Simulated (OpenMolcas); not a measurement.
# Multiconfigurational calculation, with input and output: Co²⁺

- system: Co²⁺, among 6 point charges of −2 e at 1.98 Å, tetragonal octahedron (D4h), axial distortion 1.18, whose field is part of the energies.
- method: state-averaged CASSCF, active space 7 electrons in the shell 3d, basis ANO-RCC-VDZP, DKH2 scalar Hamiltonian, spin-orbit coupling by RASSI with atomic mean-field integrals (OpenMolcas)

**Input**
```
&GATEWAY
Coord
1

Co 0.0 0.0 0.0
Basis=ANO-RCC-VDZP
Group=XYZ
NoMove
AngMom=0.0 0.0 0.0
AMFI
XField
3 Angstrom 0
1.980000 0.000000 0.000000 -2.000000
0.000000 1.980000 0.000000 -2.000000
0.000000 0.000000 2.336400 -2.000000
&SEWARD
&RASSCF
FileOrb=start.orb
Symmetry=1
Spin=4
nActEl=7 0 0
Inactive=3 6
Ras2=5 0
CIRoot=10 10 1
SDav=10
CIMx=300
Iter=120 100
PrWF=0.3
OrbListing=Nothing
MaxOrb=0
SupSym
1
10 4 5 6 7 8 11 12 13 14 15
0
>>> COPY $Project.JobIph JOB001
&RASSCF
FileOrb=start.orb
Symmetry=1
Spin=2
nActEl=7 0 0
Inactive=3 6
Ras2=5 0
CIRoot=40 40 1
SDav=40
CIMx=300
Iter=120 100
PrWF=0.3
OrbListing=Nothing
MaxOrb=0
SupSym
1
10 4 5 6 7 8 11 12 13 14 15
0
>>> COPY $Project.JobIph JOB002
&RASSI
NrOfJobIphs=2 10 40
1 2 3 4 5 6 7 8 9 10
1 2 3 4 5 6 7 8 9 10 11 12 13 14 15 16 17 18 19 20 21 22 23 24 25 26 27
28 29 30 31 32 33 34 35 36 37 38 39 40
IphNames
JOB001
JOB002
EJob
SpinOrbit
DIPRint=1.0
SOCoupling=1000.0
Subsets=2
Property=9
'ANGMOM' 1 'ANGMOM' 2 'ANGMOM' 3 'MLTPL  1' 1 'MLTPL  1' 2 'MLTPL  1' 3
'AMFI' 1 'AMFI' 2 'AMFI' 3
SOProperty=3
'ANGMOM' 1 'ANGMOM' 2 'ANGMOM' 3
```

The file start.orb holds starting orbitals from an earlier step. A driver script formed the levels outside the program, from RASSI's spin-orbit matrix and the active-space energies, averaged over the components of each term or state.

Hardware: 1 CPU thread, shared host.

**Log (extracts)**
```
--- SEWARD ---
Basis set label: CO.ANO-RCC...5S4P2D1F.

      Electronic valence basis set:
      ------------------
      Associated Effective Charge  27.000000 au
      Associated Actual Charge     27.000000 au
      Nuclear Model: Point charge

      Shell  nPrim  nBasis  Cartesian Spherical Contaminant
         s      21       5        X
         p      15       4        X
         d      10       2                 X
         f       6       1                 X
                  Relativistic Douglas-Kroll-Hess integrals:
                    - DKH order of Hamiltonian: 2
                    - DKH order of Properties : 0
                  Atomic mean-field integrals
--- RASSCF ---
Wave function specifications:
      -----------------------------

      Number of closed shell electrons          18
      Number of electrons in active shells       7
      Max number of holes in RAS1 space          0
      Max nr of electrons in RAS3 space          0
      Number of inactive orbitals                9
      Number of active orbitals                  5
      Number of secondary orbitals              20
      Spin quantum number                      1.5
      State symmetry                             1
Orbital specifications:
      -----------------------

      Symmetry species                           1   2
                                                ag  au
      Frozen orbitals                            0   0
      Inactive orbitals                          3   6
      Active orbitals                            5   0
      RAS1 orbitals                              0   0
      RAS2 orbitals                              5   0
      RAS3 orbitals                              0   0
      Secondary orbitals                         7  13
      Deleted orbitals                           0   0
      Number of basis functions                 15  19
      Number of CSFs                            10
      Number of root(s) required                10
      Iter CI   SX   CI       RASSCF       Energy    max ROT     max BLB   max BLB  Level Ln srch  Step   QN
          iter iter root      energy       change     param      element    value   shift minimum  type update
 Nr of preliminary CI iterations:   1
      Total energies have been shifted. Add                -1000.00 au
        1   1    6    0  -397.01971938    0.00E+00  -1.05E-01*   8  15 1  2.75E-01*  0.00   0.00    SX    NO
        2   1    6    0  -397.04014880   -2.04E-02*  7.62E-02    6  12 2  2.30E-01*  0.00   0.00    SX    NO
        3   1    6    0  -397.04327204   -3.12E-03* -6.74E-02    4  10 2 -1.97E-01*  0.00   0.00    SX    NO
        4   1    6    0  -397.05041653   -7.14E-03*  6.37E-02    6  12 2  1.83E-01*  0.00   0.00    SX    NO
        5   1    6    0  -397.05178393   -1.37E-03* -2.75E-02    4  10 2 -1.72E-01*  0.00   0.51    LS   YES
        6   1    5    0  -397.07732394   -2.55E-02* -4.27E-03    4  10 2 -1.78E-02*  0.00   1.14    QN   YES
        7   1    5    0  -397.07770628   -3.82E-04*  3.07E-04    6  12 2  1.52E-03*  0.00   0.94    QN   YES
        8   1    3    0  -397.07770818   -1.90E-06* -2.32E-05    8  15 1  5.64E-05   0.00   1.00    QN   YES
        9   1    3    0  -397.07770818   -3.92E-09  -6.57E-06    8  15 1  1.28E-05   0.00   1.27    QN   YES
      Convergence after  9 iterations
       10   1    3    0  -397.07770818   -1.99E-10  -6.57E-06    6  12 2 -7.54E-07   0.00   1.27    QN   YES
      Natural orbitals and occupation numbers for root  1
      sym 1:   1.077465   1.922535   1.000000   1.922535   1.077465
      Natural orbitals and occupation numbers for root  2
      sym 1:   1.726823   1.726823   1.273177   1.273177   1.000000
      Natural orbitals and occupation numbers for root  3
      sym 1:   1.726823   1.273177   1.273177   1.726823   1.000000
::    RASSCF root number  1 Total energy:  -1397.12263538
::    RASSCF root number  2 Total energy:  -1397.11522567
::    RASSCF root number  3 Total energy:  -1397.11522567
::    RASSCF root number  4 Total energy:  -1397.10232485
::    RASSCF root number  5 Total energy:  -1397.09728196
::    RASSCF root number  6 Total energy:  -1397.09728196
::    RASSCF root number  7 Total energy:  -1397.07779149
::    RASSCF root number  8 Total energy:  -1397.02599203
::    RASSCF root number  9 Total energy:  -1397.02599203
::    RASSCF root number 10 Total energy:  -1396.99733079
--- RASSCF ---
Wave function specifications:
      -----------------------------

      Number of closed shell electrons          18
      Number of electrons in active shells       7
      Max number of holes in RAS1 space          0
      Max nr of electrons in RAS3 space          0
      Number of inactive orbitals                9
      Number of active orbitals                  5
      Number of secondary orbitals              20
      Spin quantum number                      0.5
      State symmetry                             1
Orbital specifications:
      -----------------------

      Symmetry species                           1   2
                                                ag  au
      Frozen orbitals                            0   0
      Inactive orbitals                          3   6
      Active orbitals                            5   0
      RAS1 orbitals                              0   0
      RAS2 orbitals                              5   0
      RAS3 orbitals                              0   0
      Secondary orbitals                         7  13
      Deleted orbitals                           0   0
      Number of basis functions                 15  19
      Number of CSFs                            40
      Number of root(s) required                40
      Iter CI   SX   CI       RASSCF       Energy    max ROT     max BLB   max BLB  Level Ln srch  Step   QN
          iter iter root      energy       change     param      element    value   shift minimum  type update
 Nr of preliminary CI iterations:   1
      Total energies have been shifted. Add                -1000.00 au
        1   1    3    0  -396.95642477    0.00E+00   6.90E-03    8  15 1 -1.62E-02*  0.00   0.00    SX    NO
        2   1    5    0  -396.95656278   -1.38E-04*  5.27E-03    4  12 2 -1.83E-02*  0.00   0.00    SX    NO
        3   1    5    0  -396.95657121   -8.43E-06*  5.46E-03    6  11 2  1.54E-02*  0.00   0.00    SX    NO
        4   1    5    0  -396.95657330   -2.09E-06*  5.38E-03    4  12 2 -1.57E-02*  0.00   0.00    SX    NO
        5   1    5    0  -396.95657807   -4.77E-06*  2.64E-03    4  12 2  1.55E-02*  0.00   0.50    LS   YES
        6   1    4    0  -396.95678799   -2.10E-04*  3.50E-05    6  11 2  1.78E-04*  0.00   1.01    QN   YES
        7   1    3    0  -396.95678803   -3.27E-08* -8.50E-07    4   9 2  2.64E-06   0.00   1.01    QN   YES
        8   1    2    0  -396.95678803   -1.09E-11   1.50E-07    4  12 2 -5.74E-07   0.00   1.17    QN   YES
      Convergence after  8 iterations
        9   1    2    0  -396.95678803    4.55E-13   1.50E-07    6  13 1 -3.46E-08   0.00   1.17    QN   YES
      Natural orbitals and occupation numbers for root  1
      sym 1:   1.885927   1.906841   1.050329   1.906841   0.250061
      Natural orbitals and occupation numbers for root  2
      sym 1:   1.103356   1.853227   1.146770   1.853227   1.043419
      Natural orbitals and occupation numbers for root  3
      sym 1:   1.841197   1.303889   1.585142   1.650201   0.619570
::    RASSCF root number  1 Total energy:  -1397.04345422
::    RASSCF root number  2 Total energy:  -1397.03262436
::    RASSCF root number  3 Total energy:  -1397.02893969
::    RASSCF root number  4 Total energy:  -1397.02893969
::    RASSCF root number  5 Total energy:  -1397.02701474
::    RASSCF root number  6 Total energy:  -1397.02313420
::    RASSCF root number  7 Total energy:  -1397.02127078
::    RASSCF root number  8 Total energy:  -1397.02127078
::    RASSCF root number  9 Total energy:  -1397.01626818
::    RASSCF root number 10 Total energy:  -1397.00856404
::    RASSCF root number 11 Total energy:  -1397.00856404
::    RASSCF root number 12 Total energy:  -1397.00340651
::    RASSCF root number 13 Total energy:  -1396.99436829
::    RASSCF root number 14 Total energy:  -1396.99377281
::    RASSCF root number 15 Total energy:  -1396.99377281
::    RASSCF root number 16 Total energy:  -1396.98993697
::    RASSCF root number 17 Total energy:  -1396.98719993
::    RASSCF root number 18 Total energy:  -1396.98719993
::    RASSCF root number 19 Total energy:  -1396.98621795
::    RASSCF root number 20 Total energy:  -1396.98484427
::    RASSCF root number 21 Total energy:  -1396.98029483
::    RASSCF root number 22 Total energy:  -1396.98029483
::    RASSCF root number 23 Total energy:  -1396.97808327
::    RASSCF root number 24 Total energy:  -1396.97467747
::    RASSCF root number 25 Total energy:  -1396.97242769
::    RASSCF root number 26 Total energy:  -1396.97174257
::    RASSCF root number 27 Total energy:  -1396.97174257
::    RASSCF root number 28 Total energy:  -1396.97046401
::    RASSCF root number 29 Total energy:  -1396.91214225
::    RASSCF root number 30 Total energy:  -1396.91214225
--- RASSI ---
SPIN-FREE ENERGIES:
  (Shifted by EMIN (a.u.) =      -1397.1226353792)

 SF State       Relative EMIN(au)   Rel lowest level(eV)    D:o, cm**(-1)      L_eff

     1             0.0000000000        0.0000000000              0.0000         3.0
     2             0.0074097142        0.2016285961           1626.2443         3.0
     3             0.0074097142        0.2016285961           1626.2443         3.0
     4             0.0203105256        0.5526775557           4457.6451         3.0
     5             0.0253534161        0.6899015973           5564.4316         3.0
     6             0.0253534161        0.6899015973           5564.4316         3.0
     7             0.0448438885        1.2202643694           9842.0959         3.0
    11             0.0791811580        2.1546290734          17378.2555         4.0
    12             0.0900110220        2.4493246861          19755.1359         4.2
    13             0.0936956888        2.5495895772          20563.8268         4.0
    14             0.0936956888        2.5495895772          20563.8268         4.0
    15             0.0956206440        2.6019702758          20986.3056         4.0
     8             0.0966433533        2.6297996150          21210.7643         1.1
     9             0.0966433533        2.6297996150          21210.7643         1.1
    16             0.0995011799        2.7075650383          21837.9848         4.0
    17             0.1013645982        2.7582712344          22246.9578         4.1
    18             0.1013645982        2.7582712344          22246.9578         4.1
    19             0.1063671988        2.8943989305          23344.9017         4.0
    20             0.1140713353        3.1040391645          25035.7643         4.2
    21             0.1140713353        3.1040391645          25035.7643         4.2
    22             0.1192288692        3.2443828120          26167.7121         2.3
    10             0.1253045874        3.4097115271          27501.1781         1.1
    23             0.1282670857        3.4903252123          28151.3714         4.7
    24             0.1288625689        3.5065291339          28282.0648         3.9
    25             0.1288625689        3.5065291339          28282.0648         3.9
    26             0.1326984122        3.6109077499          29123.9351         4.4
    27             0.1354354467        3.6853862511          29724.6447         4.3
    28             0.1354354467        3.6853862511          29724.6447         4.3
    29             0.1364174279        3.7121073210          29940.1647         4.7
    30             0.1377911114        3.7494871548          30241.6534         4.3
    31             0.1423405444        3.8732835334          31240.1385         3.8
    32             0.1423405444        3.8732835334          31240.1385         3.8
    33             0.1445521139        3.9334634041          31725.5219         3.0
    34             0.1479579043        4.0261396822          32473.0065         2.5
    35             0.1502076917        4.0873595152          32966.7778         3.1
    36             0.1508928106        4.1060025522          33117.1440         3.3
    37             0.1508928106        4.1060025522          33117.1440         3.3
    38             0.1521713734        4.1407940171          33397.7561         4.5
    39             0.2104931266        5.7278097695          46197.9014         3.0
    40             0.2104931266        5.7278097695          46197.9014         3.0
Eigenvalues of complex Hamiltonian:
   -----------------------------------
  (Shifted by EMIN (a.u.) =      -1397.1226353792)

 SO State       Relative EMIN(au)   Rel lowest level(eV)    D:o, cm**(-1)     J-value

     1            -0.0013829794        0.0000000000              0.0000         4.0
     2            -0.0013829794        0.0000000000              0.0000         4.0
     3            -0.0006968433        0.0186707138            150.5895         3.5
     4            -0.0006968433        0.0186707138            150.5895         3.5
     5             0.0066254255        0.2179197981           1757.6417         2.6
     6             0.0066254255        0.2179197981           1757.6417         2.6
     7             0.0068975881        0.2253257217           1817.3745         3.2
     8             0.0068975881        0.2253257217           1817.3745         3.2
     9             0.0076197339        0.2449763081           1975.8672         2.4
    10             0.0076197339        0.2449763081           1975.8672         2.4
    11             0.0077148664        0.2475649969           1996.7464         2.8
    12             0.0077148664        0.2475649969           1996.7464         2.8
    13             0.0201733249        0.5865769221           4731.0619         2.4
    14             0.0201733249        0.5865769221           4731.0619         2.4
    15             0.0208281699        0.6043961621           4874.7838         2.4
    16             0.0208281699        0.6043961621           4874.7838         2.4
    17             0.0236511529        0.6812134437           5494.3570         2.3
    18             0.0236511529        0.6812134437           5494.3570         2.3
    19             0.0245476702        0.7056089224           5691.1198         2.6
    20             0.0245476702        0.7056089224           5691.1198         2.6
    21             0.0257082266        0.7371892716           5945.8325         2.7
    22             0.0257082266        0.7371892716           5945.8325         2.7
    23             0.0273277112        0.7812576916           6301.2682         2.2
    24             0.0273277112        0.7812576916           6301.2682         2.2
    25             0.0451425582        1.2660243736          10211.1752         2.5
    26             0.0451425582        1.2660243736          10211.1752         2.5
    27             0.0451778627        1.2669850572          10218.9236         2.6
    28             0.0451778627        1.2669850572          10218.9236         2.6
    29             0.0787339657        2.1800931388          17583.6370         2.8
    30             0.0787339657        2.1800931388          17583.6370         2.8
    31             0.0894460231        2.4715830684          19934.6618         2.4
    32             0.0894460231        2.4715830684          19934.6618         2.4
    33             0.0923164118        2.5496903236          20564.6393         3.5
    34             0.0923164118        2.5496903236          20564.6393         3.5
    35             0.0943370063        2.6046735020          21008.1086         2.9
    36             0.0943370063        2.6046735020          21008.1086         2.9
    37             0.0950556626        2.6242291374          21165.8354         2.1
    38             0.0950556626        2.6242291374          21165.8354         2.1
    39             0.0958068593        2.6446702407          21330.7040         1.8
    40             0.0958068593        2.6446702407          21330.7040         1.8
    41             0.0959730442        2.6491923628          21367.1774         3.2
Weights of the five most important spin-orbit-free states for each spin-orbit state.

 SO State  Total energy (au)           Spin-free states, spin, and weights
 -------------------------------------------------------------------------------------------------------
    1        -0.001383       1 1.5  0.8840    2 1.5  0.0549    3 1.5  0.0549    5 1.5  0.0020    6 1.5  0.0020
    2        -0.001383       1 1.5  0.8840    3 1.5  0.0549    2 1.5  0.0549    6 1.5  0.0020    5 1.5  0.0020
    3        -0.000697       1 1.5  0.9309    2 1.5  0.0318    3 1.5  0.0318    5 1.5  0.0019    6 1.5  0.0019
    4        -0.000697       1 1.5  0.9309    2 1.5  0.0318    3 1.5  0.0318    6 1.5  0.0019    5 1.5  0.0019
    5         0.006625       3 1.5  0.4868    2 1.5  0.4868    6 1.5  0.0084    5 1.5  0.0084    4 1.5  0.0055
    6         0.006625       2 1.5  0.4868    3 1.5  0.4868    6 1.5  0.0084    5 1.5  0.0084    4 1.5  0.0055
    7         0.006898       2 1.5  0.4631    3 1.5  0.4631    4 1.5  0.0442    1 1.5  0.0183    5 1.5  0.0048
    8         0.006898       2 1.5  0.4631    3 1.5  0.4631    4 1.5  0.0442    1 1.5  0.0183    6 1.5  0.0048
    9         0.007620       2 1.5  0.4330    3 1.5  0.4330    1 1.5  0.1008    4 1.5  0.0170    6 1.5  0.0072
   10         0.007620       3 1.5  0.4330    2 1.5  0.4330    1 1.5  0.1008    4 1.5  0.0170    5 1.5  0.0072
   11         0.007715       3 1.5  0.4708    2 1.5  0.4708    1 1.5  0.0471    4 1.5  0.0050    5 1.5  0.0023
   12         0.007715       3 1.5  0.4708    2 1.5  0.4708    1 1.5  0.0471    4 1.5  0.0050    5 1.5  0.0023
```

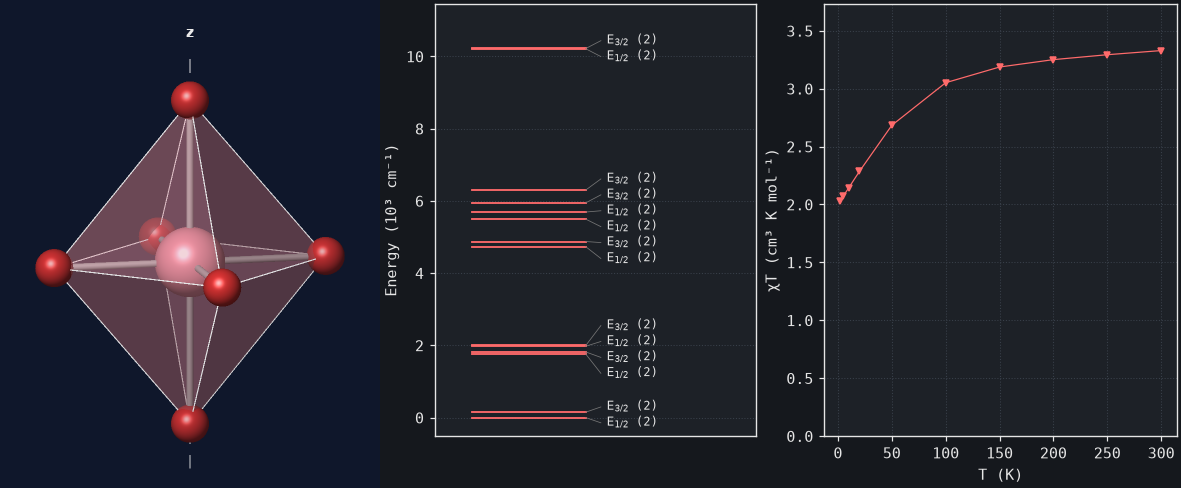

Figure 1. Co²⁺ (3d⁷) among 6 point charges of −2 e at 1.98 Å, arranged as: tetragonal octahedron (D4h), axial distortion 1.18, with its levels and susceptibility. Labels give the representation in O, Td, D4 or D3 as the site allows (double group for half-integer spin) where it could be assigned and, in brackets, the degeneracy; spin-free states, where drawn, share the zero of the spin-orbit levels. Powder susceptibility by Van Vleck's formula. The ground level is E₁/₂, a Kramers doublet, 100 % from states of spin multiplicity 4. Its principal g values are 1.94, 5.49 and 5.49, easy-plane. The next level lies at 151 cm⁻¹ (E₃/₂). χT is 2.03 cm³ K mol⁻¹ at 2 K and 3.33 at 300 K, an effective moment of 5.16 μB.

**Summary**

- outcome: converged
- energy of the lowest spin-free term: −1397.12264 hartree
- energy of the lowest spin-orbit level: −1397.12402 hartree
- largest spread among components of a term: 0.0 cm⁻¹
- wall time: 6.8 s

**Notes**

Without dynamic correlation the splittings between terms come out too large, often by 20 to 50 %. Limits: point charges lack covalency, field too small at true ligand charges; small active space favours high spin, ground spin may be wrong.
